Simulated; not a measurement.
**WS₂: geometry relaxation (part 1 of 2)**

WS₂ (3 atoms in the cell), computed with DFT PBEsol, scalar-relativistic, plane waves, PAW, no spin polarisation.

The structure derives from an entry of the Crystallography Open Database. It belongs to a series of runs on one base structure; here: film's bulk on the substrate's plane, third vector and atoms relaxed. Figures and captions count atoms from 1; the log counts them from 0 in places.

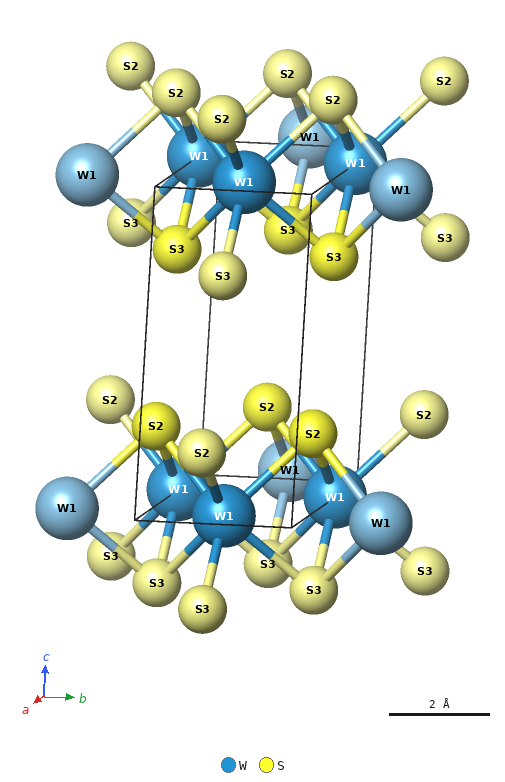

Fig. 1: The structure as given in the input (ball-and-stick view of the cell 2 times as large as that of the calculation, set on its symmetry axes, seen slightly off an axis; neighbours outside the cell are drawn fainter; atoms are numbered from 1 in the order of the input). An atom can appear more than once, as a periodic image.

Input file
```yaml
crystal:
  lattice:
    - [3.2720590946, 0.0, 0.0]
    - [-1.6360295473, 6.6328406513, 0.0]
    - [1.6360295473, 0.396745189, 2.5890491867]
  atoms:
    - { symbol: W, position: [0.3320569721, -0.0019145418, 0.3339715139] }
    - { symbol: S, position: [0.5014169592, 0.7521254388, 0.7492915204] }
    - { symbol: S, position: [0.8293260687, 0.243989103, 0.5853369657] }
basis:
  ecutwfc: 420
kpoints:
  mp_grid: { grid: [8, 4, 10] }
hamiltonian:
  xc: pbesol
scf:
  occupations: { method: gaussian, width: 0.02 }
output:
  forces: true
  stress: true
  eigenvalues: true
relax:
  adjacent_minimum: "off"
  f_tol: 0.01
  max_steps: 50
  cell: { fix: [a, b, gamma], stress_tol: 0.1 }
```

Machine: 4 threads of Intel Xeon @ 2.90GHz (Ice Lake), 192 GiB of memory available, shared host.

Command:
```bash
dft run input.yaml --threads 4 --pin off --max-ram 10240MiB --backend cpu --events-out ev --progress --plain --runs-dir out
```

The program's output
```
Warning: crystal.symmetry: narrowed to the stabiliser of the k-point mesh — unitary ops 2 → 1; excluded 1 operation that carries a point of the 8×4×10 mesh (shift [0, 0, 0]) off the mesh (the run samples exactly the mesh kpoints.mp_grid names, as under crystal.symmetry.detect: false, and its converged state has the mesh's symmetry, not the crystal's; ε∞, the Born charges and the force constants of a linear response (`dielectric:` by the response, `phonons.method: dfpt`) are averaged over those of the crystal's operations that the state keeps within a tolerance, where `mesh_tensors`, `unaveraged_element` or `gamma_mean_max_change_ev_ang2` stands beside them; a row that `dielectric.field_direction` solves alone is averaged likewise, with nothing beside; a Γ-centred mesh of equal divisions is mapped onto itself by every operation and keeps the whole group, as does a half-shifted one under kpoints.further_shifts: images)
Engine: dft, x86_64-unknown-linux-gnu
Pseudopotentials: kind: paw
Pseudopotential: W, paw, valence charge 14, recommended cutoff 420 eV (normal), W.paw
Pseudopotential: S, paw, valence charge 6, recommended cutoff 420 eV (normal), S.paw
Functional definition: PBEsol
  exchange = pbesol_x
  correlation = pbesol_c
Crystal: 3 atoms, lattice volume = 56.190 Å³
Basis set: ecut = 420 eV, 1111 PW (Γ), exchange–correlation on 48×96×48 points (8 copies of the dense FFT grid, shifted against one another)
Bands: 17, of which v1, the nominal top of the filled ones, is band 13 counted from 1 (12 counted from 0)
Symmetry: 1 space group operations
k-points: 164 of 320 (time reversal used)
Non-local potential: W, projectors of the file, l = 0: 3, l = 1: 2, l = 2: 2, l = 3: 1
Non-local potential: S, projectors of the file, l = 0: 2, l = 1: 2, l = 2: 2
PAW form: soft (Blöchl's): semilocal exchange-correlation on the pseudo side does not see the compensation charge
PAW frozen core: W, regenerated for the run's functional, and the local potential with it (the file was generated under x = pbe(κ = 0.804, μ = 0.2195149727645171), c = pbe(β = 0.06672455060314922))
PAW frozen core: S, regenerated for the run's functional, and the local potential with it (the file was generated under x = pbe(κ = 0.804, μ = 0.2195149727645171), c = pbe(β = 0.06672455060314922))
PAW one-centre angular grid: W, 590 points (default); XC on 64 Gauss nodes
PAW one-centre angular grid: S, 110 points (default); XC on 64 Gauss nodes
Initial density: superposition of atomic densities (neutral atoms: chi_scale 0, normalization atom), corrected by the library's trained network
Initial wavefunctions: pseudopotential atomic-orbital guess
Functional: x = pbesol(κ = 0.804, μ = 0.12345679012345678), c = pbesol(β = 0.046)
SCF iter   1: F=—  HF=-12028.929990 eV  |F-HF|=—  |Δ(HF+E_count)|=         —  Δρ=8.99e-3  dr2=9.44e-2  ethr=1.77e-3  ⟨swp⟩=6.1  Hψ=16539  notcnv=0
preconditioner: auto → none  [insulator: Δε(μ)=1.336 eV  Ē_g=8.598 eV  σ=0.020 eV  W_gap=1.00  n_scr=12 (ndim 8)  ℏωp=21.0 eV  f_vac=0.036  D(μ)=0.00/eV (n_scr^D=0)  ε∞_Penn≈7.0]
SCF iter   2: F=—  HF=-12028.973037 eV  |F-HF|=—  |Δ(HF+E_count)|=   4.30e-2  Δρ=1.30e-2  dr2=3.63e-1  ethr=3.63e-4  ⟨swp⟩=3.4  Hψ=6552  notcnv=0  recentre
SCF iter   3: F=—  HF=-12028.918079 eV  |F-HF|=—  |Δ(HF+E_count)|=   5.50e-2  Δρ=3.56e-3  dr2=5.66e-3  ethr=3.63e-4  ⟨swp⟩=3.0  Hψ=4982  notcnv=0
SCF iter   4: F=—  HF=-12028.919210 eV  |F-HF|=—  |Δ(HF+E_count)|=   1.13e-3  Δρ=8.74e-4  dr2=2.00e-4  ethr=2.18e-5  ⟨swp⟩=2.5  Hψ=5575  notcnv=0
SCF iter   5: F=—  HF=-12028.919373 eV  |F-HF|=—  |Δ(HF+E_count)|=   1.62e-4  Δρ=3.18e-4  dr2=8.20e-5  ethr=7.69e-7  ⟨swp⟩=2.0  Hψ=4002  notcnv=0
SCF iter   6: F=—  HF=-12028.919388 eV  |F-HF|=—  |Δ(HF+E_count)|=   1.51e-5  Δρ=1.64e-4  dr2=2.22e-5  ethr=3.15e-7  ⟨swp⟩=2.0  Hψ=3964  notcnv=0
SCF iter   7: F=—  HF=-12028.919389 eV  |F-HF|=—  |Δ(HF+E_count)|=   9.24e-7  Δρ=6.77e-5  dr2=3.39e-6  ethr=8.52e-8  ⟨swp⟩=1.3  Hψ=3226  notcnv=0
SCF iter   8: F=-12028.919389 eV  HF=-12028.919389 eV  |F-HF|=4.09e-9  |Δ(HF+E_count)|=   5.52e-7  Δρ=1.37e-5  dr2=8.89e-8  ethr=3.85e-10  ⟨swp⟩=4.2  Hψ=13148  notcnv=0
SCF 1 converged in 8 iterations: F = -12028.919389 eV  dr2 = 8.89e-8
  greatest PAW one-centre occupation: 1.000 electrons in one spin orbital (limit 2), on the W atom at site 0 (counted from 0), in its partial waves of l = 0
relax step   1: F+E_penalty+E_count = -12028.91938933 eV  Δ(F+E_penalty+E_count) = +0.000e0 eV  max|allowed force component| = 8.981e-1 eV/Å  Δτ_max = 0.0000 Å  P = -3.871 GPa  Ω = 56.190 Å³  fix = [a, b, gamma]  reactions: a -9.345, b -8.533 GPa; gamma +2.105 GPa/rad  (8 SCF iters, dr2 threshold 1.00e-7 eV, accepted)
Crystal: 3 atoms, lattice volume = 58.911 Å³
Basis set: ecut = 420 eV, 1179 PW (Γ), exchange–correlation on 48×96×48 points (8 copies of the dense FFT grid, shifted against one another)
Initial density: handed on by an earlier stage of this run
Initial wavefunctions: those handed on with the density
iter 1 solved again at ethr=1.69e-4 eV; its pass at ethr=3.10e-3 eV (dr2=4.41e-2 eV) is discarded
SCF iter   1: F=—  HF=-12029.004713 eV  |F-HF|=—  |Δ(HF+E_count)|=         —  Δρ=8.41e-3  dr2=4.54e-2  ethr=1.69e-4  ⟨swp⟩=1.7  Hψ=19047  notcnv=0
preconditioner: auto → none  [insulator: Δε(μ)=0.883 eV  Ē_g=8.756 eV  σ=0.020 eV  W_gap=1.00  n_scr=16 (ndim 8)  ℏωp=20.5 eV  f_vac=0.086  D(μ)=0.00/eV (n_scr^D=0)  ε∞_Penn≈6.5]
SCF iter   2: F=—  HF=-12028.993755 eV  |F-HF|=—  |Δ(HF+E_count)|=   1.10e-2  Δρ=4.44e-3  dr2=2.27e-2  ethr=1.69e-4  ⟨swp⟩=2.8  Hψ=4763  notcnv=0
SCF iter   3: F=—  HF=-12028.994392 eV  |F-HF|=—  |Δ(HF+E_count)|=   6.37e-4  Δρ=3.75e-3  dr2=2.61e-2  ethr=8.74e-5  ⟨swp⟩=3.0  Hψ=4958  notcnv=0
SCF iter   4: F=—  HF=-12028.989925 eV  |F-HF|=—  |Δ(HF+E_count)|=   4.47e-3  Δρ=1.11e-3  dr2=3.66e-4  ethr=8.74e-5  ⟨swp⟩=2.5  Hψ=4706  notcnv=0
SCF iter   5: F=—  HF=-12028.989904 eV  |F-HF|=—  |Δ(HF+E_count)|=   2.08e-5  Δρ=2.72e-4  dr2=2.79e-5  ethr=1.41e-6  ⟨swp⟩=2.3  Hψ=4335  notcnv=0
SCF iter   6: F=—  HF=-12028.989920 eV  |F-HF|=—  |Δ(HF+E_count)|=   1.56e-5  Δρ=1.20e-4  dr2=2.90e-5  ethr=1.07e-7  ⟨swp⟩=2.0  Hψ=4122  notcnv=0
SCF iter   7: F=—  HF=-12028.989914 eV  |F-HF|=—  |Δ(HF+E_count)|=   5.39e-6  Δρ=3.12e-5  dr2=7.61e-7  ethr=1.07e-7  ⟨swp⟩=2.0  Hψ=3655  notcnv=0
SCF iter   8: F=-12028.989914 eV  HF=-12028.989914 eV  |F-HF|=4.06e-9  |Δ(HF+E_count)|=   5.68e-8  Δρ=5.97e-6  dr2=1.75e-8  ethr=1.15e-9  ⟨swp⟩=6.0  Hψ=12843  notcnv=0
SCF 2 converged in 8 iterations: F = -12028.989914 eV  dr2 = 1.75e-8
relax step   2: F+E_penalty+E_count = -12028.98991432 eV  Δ(F+E_penalty+E_count) = -7.052e-2 eV  max|allowed force component| = 5.910e-1 eV/Å  Δτ_max = 0.1027 Å  P = -1.342 GPa  Ω = 58.911 Å³  energy of the carried Pulay correction = -3.819e-4 eV  fix = [a, b, gamma]  reactions: a -6.749, b +4.359 GPa; gamma -1.075 GPa/rad  (8 SCF iters, dr2 threshold 3.00e-7 eV, accepted)
Crystal: 3 atoms, lattice volume = 58.114 Å³
Basis set: ecut = 420 eV, 1151 PW (Γ), exchange–correlation on 48×96×48 points (8 copies of the dense FFT grid, shifted against one another)
iter 1 solved again at ethr=1.77e-5 eV; its pass at ethr=3.10e-3 eV (dr2=4.60e-3 eV) is discarded
SCF iter   1: F=—  HF=-12029.018923 eV  |F-HF|=—  |Δ(HF+E_count)|=         —  Δρ=2.89e-3  dr2=4.84e-3  ethr=1.77e-5  ⟨swp⟩=2.2  Hψ=18549  notcnv=0
preconditioner: auto → none  [insulator: Δε(μ)=1.157 eV  Ē_g=8.711 eV  σ=0.020 eV  W_gap=1.00  n_scr=14 (ndim 8)  ℏωp=20.7 eV  f_vac=0.056  D(μ)=0.00/eV (n_scr^D=0)  ε∞_Penn≈6.6]
SCF iter   2: F=—  HF=-12029.017681 eV  |F-HF|=—  |Δ(HF+E_count)|=   1.24e-3  Δρ=1.46e-3  dr2=2.12e-3  ethr=1.77e-5  ⟨swp⟩=2.0  Hψ=4592  notcnv=0
SCF iter   3: F=—  HF=-12029.017919 eV  |F-HF|=—  |Δ(HF+E_count)|=   2.38e-4  Δρ=1.36e-3  dr2=3.63e-3  ethr=8.14e-6  ⟨swp⟩=2.0  Hψ=4586  notcnv=0
SCF iter   4: F=—  HF=-12029.017328 eV  |F-HF|=—  |Δ(HF+E_count)|=   5.91e-4  Δρ=4.06e-4  dr2=5.34e-5  ethr=8.14e-6  ⟨swp⟩=2.0  Hψ=4438  notcnv=0
SCF iter   5: F=—  HF=-12029.017314 eV  |F-HF|=—  |Δ(HF+E_count)|=   1.42e-5  Δρ=1.07e-4  dr2=7.06e-6  ethr=2.06e-7  ⟨swp⟩=2.4  Hψ=4250  notcnv=0
SCF iter   6: F=—  HF=-12029.017314 eV  |F-HF|=—  |Δ(HF+E_count)|=   1.59e-7  Δρ=5.61e-5  dr2=4.22e-6  ethr=2.72e-8  ⟨swp⟩=2.0  Hψ=4075  notcnv=0
SCF iter   7: F=—  HF=-12029.017313 eV  |F-HF|=—  |Δ(HF+E_count)|=   6.91e-7  Δρ=2.19e-5  dr2=4.73e-7  ethr=1.62e-8  ⟨swp⟩=1.2  Hψ=2837  notcnv=0
SCF iter   8: F=-12029.017313 eV  HF=-12029.017313 eV  |F-HF|=2.38e-9  |Δ(HF+E_count)|=   5.75e-8  Δρ=3.82e-6  dr2=6.20e-9  ethr=1.15e-9  ⟨swp⟩=5.0  Hψ=9769  notcnv=0
SCF 3 converged in 8 iterations: F = -12029.017313 eV  dr2 = 6.20e-9
relax step   3: F+E_penalty+E_count = -12029.01731317 eV  Δ(F+E_penalty+E_count) = -2.740e-2 eV  max|allowed force component| = 1.031e-1 eV/Å  Δτ_max = 0.0378 Å  P = -3.041 GPa  Ω = 58.114 Å³  energy of the carried Pulay correction = -2.719e-4 eV  fix = [a, b, gamma]  reactions: a -7.957, b -0.722 GPa; gamma +0.178 GPa/rad  (8 SCF iters, dr2 threshold 3.00e-7 eV, accepted)
Crystal: 3 atoms, lattice volume = 57.988 Å³
iter 1 solved again at ethr=6.57e-7 eV; its pass at ethr=3.10e-3 eV (dr2=1.71e-4 eV) is discarded
SCF iter   1: F=—  HF=-12029.017902 eV  |F-HF|=—  |Δ(HF+E_count)|=         —  Δρ=3.35e-4  dr2=1.68e-4  ethr=6.57e-7  ⟨swp⟩=2.7  Hψ=17267  notcnv=0
preconditioner: auto → none  [insulator: Δε(μ)=1.179 eV  Ē_g=8.723 eV  σ=0.020 eV  W_gap=1.00  n_scr=14 (ndim 8)  ℏωp=20.7 eV  f_vac=0.059  D(μ)=0.00/eV (n_scr^D=0)  ε∞_Penn≈6.6]
SCF iter   2: F=—  HF=-12029.017945 eV  |F-HF|=—  |Δ(HF+E_count)|=   4.31e-5  Δρ=4.89e-4  dr2=5.12e-4  ethr=6.47e-7  ⟨swp⟩=2.5  Hψ=4769  notcnv=0
SCF iter   3: F=—  HF=-12029.017863 eV  |F-HF|=—  |Δ(HF+E_count)|=   8.22e-5  Δρ=1.03e-4  dr2=6.03e-6  ethr=6.47e-7  ⟨swp⟩=2.0  Hψ=3922  notcnv=0
SCF iter   4: F=—  HF=-12029.017862 eV  |F-HF|=—  |Δ(HF+E_count)|=   6.79e-7  Δρ=2.83e-5  dr2=4.12e-7  ethr=2.32e-8  ⟨swp⟩=2.2  Hψ=4123  notcnv=0
SCF iter   5: F=—  HF=-12029.017862 eV  |F-HF|=—  |Δ(HF+E_count)|=   5.82e-9  Δρ=1.25e-5  dr2=3.07e-7  ethr=1.15e-9  ⟨swp⟩=6.0  Hψ=13411  notcnv=0
SCF iter   6: F=-12029.017862 eV  HF=-12029.017862 eV  |F-HF|=2.33e-9  |Δ(HF+E_count)|=   5.62e-8  Δρ=4.72e-6  dr2=7.28e-9  ethr=1.15e-9  ⟨swp⟩=5.0  Hψ=9415  notcnv=0
SCF 4 converged in 6 iterations: F = -12029.017862 eV  dr2 = 7.28e-9
relax step   4: F+E_penalty+E_count = -12029.01786184 eV  Δ(F+E_penalty+E_count) = -5.487e-4 eV  max|allowed force component| = 3.121e-2 eV/Å  Δτ_max = 0.0029 Å  P = -2.629 GPa  Ω = 57.988 Å³  energy of the carried Pulay correction = -2.544e-4 eV  fix = [a, b, gamma]  reactions: a -7.634, b -0.349 GPa; gamma +0.086 GPa/rad  (6 SCF iters, dr2 threshold 3.00e-7 eV, accepted)
Crystal: 3 atoms, lattice volume = 58.032 Å³
Basis set: ecut = 420 eV, 1155 PW (Γ), exchange–correlation on 48×96×48 points (8 copies of the dense FFT grid, shifted against one another)
iter 1 solved again at ethr=2.55e-7 eV; its pass at ethr=3.10e-3 eV (dr2=6.62e-5 eV) is discarded
SCF iter   1: F=—  HF=-12029.017928 eV  |F-HF|=—  |Δ(HF+E_count)|=         —  Δρ=4.37e-4  dr2=5.28e-5  ethr=2.55e-7  ⟨swp⟩=3.0  Hψ=18103  notcnv=0
preconditioner: auto → none  [insulator: Δε(μ)=1.183 eV  Ē_g=8.724 eV  σ=0.020 eV  W_gap=1.00  n_scr=14 (ndim 8)  ℏωp=20.7 eV  f_vac=0.060  D(μ)=0.00/eV (n_scr^D=0)  ε∞_Penn≈6.6]
SCF iter   2: F=—  HF=-12029.017907 eV  |F-HF|=—  |Δ(HF+E_count)|=   2.05e-5  Δρ=1.97e-4  dr2=1.19e-5  ethr=2.03e-7  ⟨swp⟩=2.5  Hψ=4173  notcnv=0
SCF iter   3: F=—  HF=-12029.017915 eV  |F-HF|=—  |Δ(HF+E_count)|=   7.64e-6  Δρ=1.60e-4  dr2=5.62e-5  ethr=4.58e-8  ⟨swp⟩=2.3  Hψ=4598  notcnv=0  recentre
SCF iter   4: F=—  HF=-12029.017906 eV  |F-HF|=—  |Δ(HF+E_count)|=   9.05e-6  Δρ=3.06e-5  dr2=3.71e-7  ethr=4.58e-8  ⟨swp⟩=2.0  Hψ=3930  notcnv=0
SCF iter   5: F=-12029.017906 eV  HF=-12029.017906 eV  |F-HF|=6.82e-10  |Δ(HF+E_count)|=   1.03e-8  Δρ=6.97e-6  dr2=1.31e-8  ethr=2.34e-10  ⟨swp⟩=4.3  Hψ=13148  notcnv=0
SCF 5 converged in 5 iterations: F = -12029.017906 eV  dr2 = 1.31e-8
```

Timing: the PBEsol cell relaxation behind this (3 atoms in its input) needed 31 s (wall time) on 4 threads of Intel Xeon Platinum 8375C (Ice Lake). The machine was shared with other jobs. The program was a development build.
